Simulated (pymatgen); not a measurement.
# X-ray and neutron powder patterns of CuO

Tenorite (CuO) (space group Cc, No. 9), with a = 4.689 Å, b = 3.427 Å, c = 5.132 Å and β = 99.7°. The two patterns below are simulations from the same structure, for X-rays of 0.7749 Å and neutrons of 2.41 Å (without magnetic scattering). The axis Q = 4π sin θ/λ doesn’t depend on the wavelength, so lines of the same planes stand at the same place.

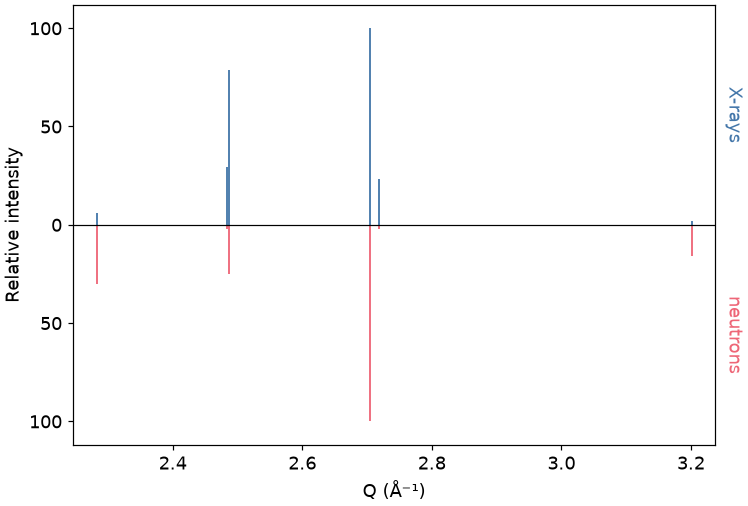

(111), at d = 2.323 Å, is the strongest line with both in the range shown. (111̄) goes from 78 % with X-rays to 25 % with neutrons. X-rays scatter from electrons, so Cu with 29 of them outweighs O with 8, and the atoms' scattering falls off towards high Q. Neutrons scatter from nuclei, without such a fall-off, and with scattering lengths that have nothing to do with the number of electrons: 7.7 fm for Cu and 5.8 fm for O. The X-ray pattern was computed with the atoms at rest, the neutron pattern with B factors of 0.8 to 1.3 Å². Both patterns are scaled to their strongest line in the range shown; lines under about 0.5 % are missing.

Run times and hardware (pymatgen, CuO), all on 1 thread of Intel Xeon 6975P-C (Granite Rapids), shared host:

| run | wall time |
| --- | --- |
| X-ray powder pattern | 2.5 s |
| neutron powder pattern | 2.4 s |
